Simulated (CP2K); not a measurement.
# LaP: 6 runs along one coordinate

System: LaP (Fm-3m, 2 atoms in the cell).
Method: Kohn-Sham DFT of a periodic cell, PBE, GTH-PBE with UZH-TZVP basis, no spin polarisation (CP2K 2026.2).

The 6 runs differ only in the geometry, by an even scaling of the cell at fixed fractional positions. The structure derives from an entry of the Crystallography Open Database.

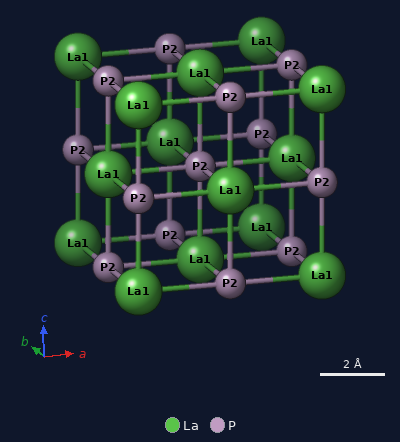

Figure 1. The structure of run 4 (ball-and-stick view of the cell 4 times as large as that of the calculation, set on its symmetry axes, seen slightly off an axis; atoms are numbered from 1 in the order of the input).

## Input of run 4
```
&GLOBAL
  PROJECT lap_eos
  RUN_TYPE ENERGY_FORCE
  PRINT_LEVEL LOW
&END GLOBAL
&FORCE_EVAL
  METHOD QS
  STRESS_TENSOR ANALYTICAL
  &DFT
    BASIS_SET_FILE_NAME BASIS_MOLOPT_UCL
    BASIS_SET_FILE_NAME BASIS_MOLOPT_UZH
    POTENTIAL_FILE_NAME GTH_POTENTIALS
    WFN_RESTART_FILE_NAME previous-RESTART.kp
    &MGRID
      CUTOFF 450
      REL_CUTOFF 60
      NGRIDS 4
    &END MGRID
    &QS
      METHOD GPW
      EPS_DEFAULT 1.0E-10
    &END QS
    &KPOINTS
      SCHEME MONKHORST-PACK 8 8 8
      GAMMA_CENTERED T
      SYMMETRY T
      SYMMETRY_BACKEND SPGLIB
    &END KPOINTS
    &SCF
      SCF_GUESS RESTART
      EPS_SCF 1.0E-6
      MAX_SCF 100
      ADDED_MOS 15
      CHOLESKY OFF
      EPS_EIGVAL 1.0E-7
      &DIAGONALIZATION ON
        ALGORITHM STANDARD
      &END DIAGONALIZATION
      &MIXING ON
        METHOD BROYDEN_MIXING
        ALPHA 0.4
        BETA 1.5
        NBUFFER 8
      &END MIXING
      &SMEAR ON
        METHOD FERMI_DIRAC
        ELECTRONIC_TEMPERATURE 580.23
      &END SMEAR
    &END SCF
    &XC
      &XC_FUNCTIONAL
        &GGA_X_PBE
        &END GGA_X_PBE
        &GGA_C_PBE
        &END GGA_C_PBE
      &END XC_FUNCTIONAL
    &END XC
    &PRINT
      &KPOINTS ON
      &END KPOINTS
      &MULLIKEN ON
      &END MULLIKEN
      &MO ON
        ENERGIES T
        OCCUPATION_NUMBERS T
        &EACH
          QS_SCF 0
        &END EACH
        ADD_LAST NUMERIC
      &END MO
    &END PRINT
  &END DFT
  &SUBSYS
    &CELL
      ABC 4.2885332077 4.2885332078 4.2885332078
      ALPHA_BETA_GAMMA 60.0000000010 60.0000000001 59.9999999998
      PERIODIC XYZ
    &END CELL
    &COORD
      SCALED
      La  0.0000000000 0.0000000000 0.0000000000
      P   0.5000000000 0.5000000000 0.5000000000
    &END COORD
    &KIND La
      BASIS_SET TZVP-MOLOPT-SR-GTH-q11
      POTENTIAL GTH-PBE-q11
    &END KIND
    &KIND P
      BASIS_SET TZVP-MOLOPT-PBE-GTH-q5
      POTENTIAL GTH-PBE-q5
      POTENTIAL_FILE_NAME POTENTIAL_UZH
    &END KIND
    &PRINT
      &ATOMIC_COORDINATES ON
      &END ATOMIC_COORDINATES
      &CELL ON
      &END CELL
      &SYMMETRY ON
      &END SYMMETRY
    &END PRINT
  &END SUBSYS
  &PRINT
    &FORCES ON
    &END FORCES
    &STRESS_TENSOR ON
    &END STRESS_TENSOR
  &END PRINT
&END FORCE_EVAL
```

Command:
```bash
OMP_NUM_THREADS=1 cp2k.psmp -i lap_eos.inp -o lap_eos.out
```

Lattice vectors (Å) and fractional positions of run 4:
```
   4.288533    0.000000    0.000000
   2.144267    3.713979    0.000000
   2.144267    1.237993    3.501573
La  0.000000  0.000000  0.000000
P   0.500000  0.500000  0.500000
```

Run 2 has the same physical settings and fractional positions; its lattice vectors (Å) are:
```
   4.202739    0.000000    0.000000
   2.101370    3.639679    0.000000
   2.101370    1.213226    3.431522
```

## Results, with one run withheld

```csv
run,volume per atom (Å³),"free energy per atom, from the lowest run given (meV)",pressure (GPa)
1,25.699,41.66,6.74
2,26.245,?,?
3,26.792,9.07,2.94
4,27.886,0.00,−0.18
5,28.432,2.96,−1.53
6,28.979,10.32,−2.76
```

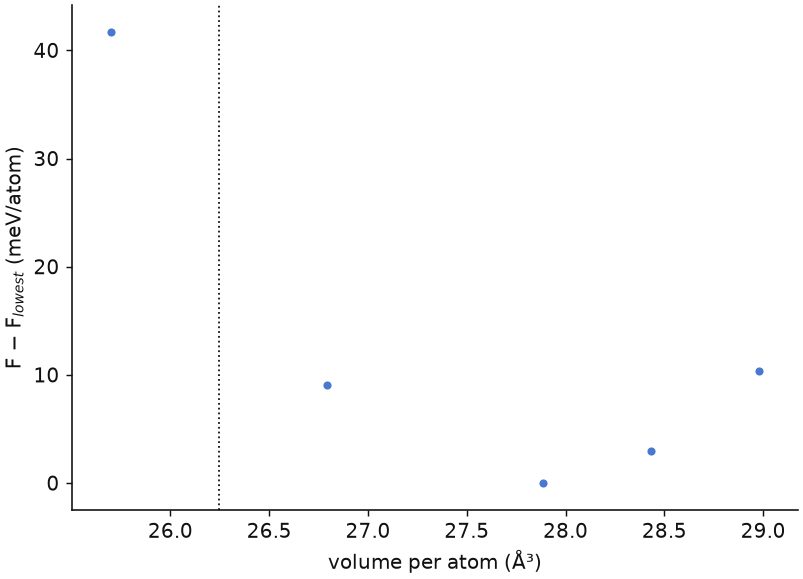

Figure 2. Free energy per atom of the runs given; the dotted line marks run 2.

What should run 2 give?

A cubic polynomial in V^(−2/3) (the Birch–Murnaghan form), fitted to the 5 runs given, misses them by under 0.01 meV per atom. With x = V^(−2/3) − 0.10972 Å⁻², it reads F = 0.70986 + 1898.4 x + 1.1993e+06 x² − 5.231e+05 x³ (meV per atom). At run 2 it gives 22.15 meV per atom, and the run itself gives 22.13. The slope of the fit gives a pressure −dF/dV of 4.75 GPa there, and the run prints 4.74 GPa. The fit has its minimum at 27.815 Å³ per atom, where V d²F/dV² gives 72.9 GPa: the bulk modulus at this level, since symmetry fixes the shape and the positions.

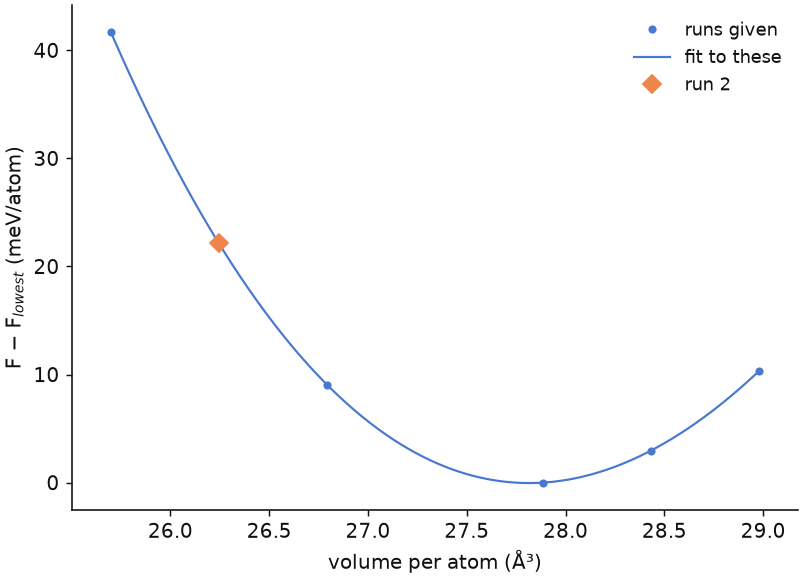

Figure 3. The fit and the withheld run.

## Some lines of the output (run 2)
```
[...]
 CELL| Volume [angstrom^3]:                                            52.490704
 CELL_REF| Volume [angstrom^3]:                                        52.490704
                        Smear method:                                FERMI_DIRAC
  Step     Update method      Time    Convergence         Total energy    Change
  Fermi energy:                                                 0.28487087085011
  Total energy:                                               -38.37766452581179
  Total energy (extrapolated to T->0):                        -38.37760679612857
 MO| E(Fermi):            0.284871 a.u.          7.751731 eV
```

Timing: 6 timed runs behind this (PBE single point; inputs of 2 atoms) took 90 s to 2 min of wall time each (median 1.8 min), on one thread of Arm Neoverse V1. The hosts were shared with other jobs, which can slow a run.
